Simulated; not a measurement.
# Cuts through the bands of YN(111) at fixed energy

A slab of YN (space group Fm3̄m) with (111) faces, 12 atomic planes thick (a = 3.449 Å in the plane). Each panel shows, at one energy, how strongly the states near the surface fill the zone, whose edge is drawn. Taken from an LDA calculation by the program (a plane-wave cutoff of 420 eV and 12 × 12 × 1 k-points). Energies count from the Fermi level. The layer is polar: the vacuum levels on its two sides differ by 4.0 eV, and that field shifts the states of one face against those of the other.

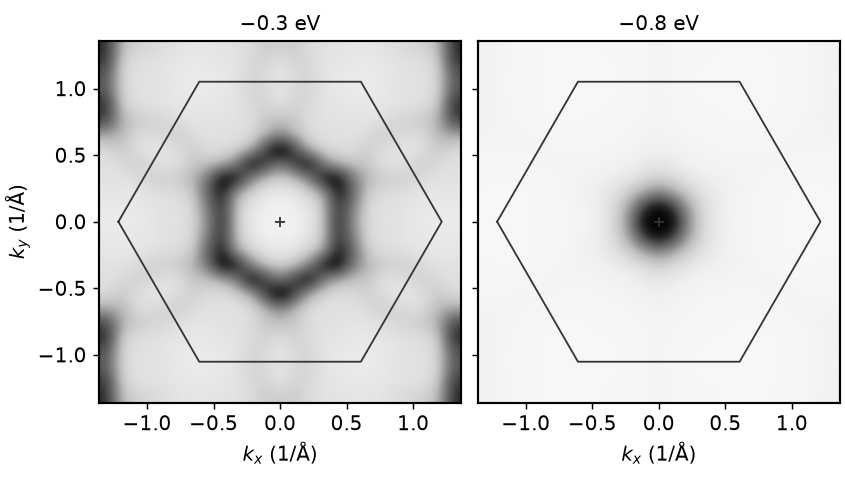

The weight is largest 0.5 1/Å from Γ for −0.3 eV and around Γ for −0.8 eV.

The maps come from a grid 0.11 1/Å apart, with levels 200 meV wide and colours smoothed between the points, so contours are blurred, and faint weight can be the tail of states at nearby energies. In so thin a slab bulk bands come out as separate lines too, which shift with the thickness. Dark means much weight, and each panel has its own colour scale. Spin–orbit coupling is left out.

Measured cost of the runs behind these results (LDA, YN, 12 atoms, k-mesh 12×12×1, cutoff 420 eV), all on 2 threads of Arm Neoverse V1, shared host:

| run | wall time |
| --- | --- |
| SCF, states at listed k-points, fields at the nuclei and DOS | 77 s |
| SCF and states at listed k-points | 3.7 min |
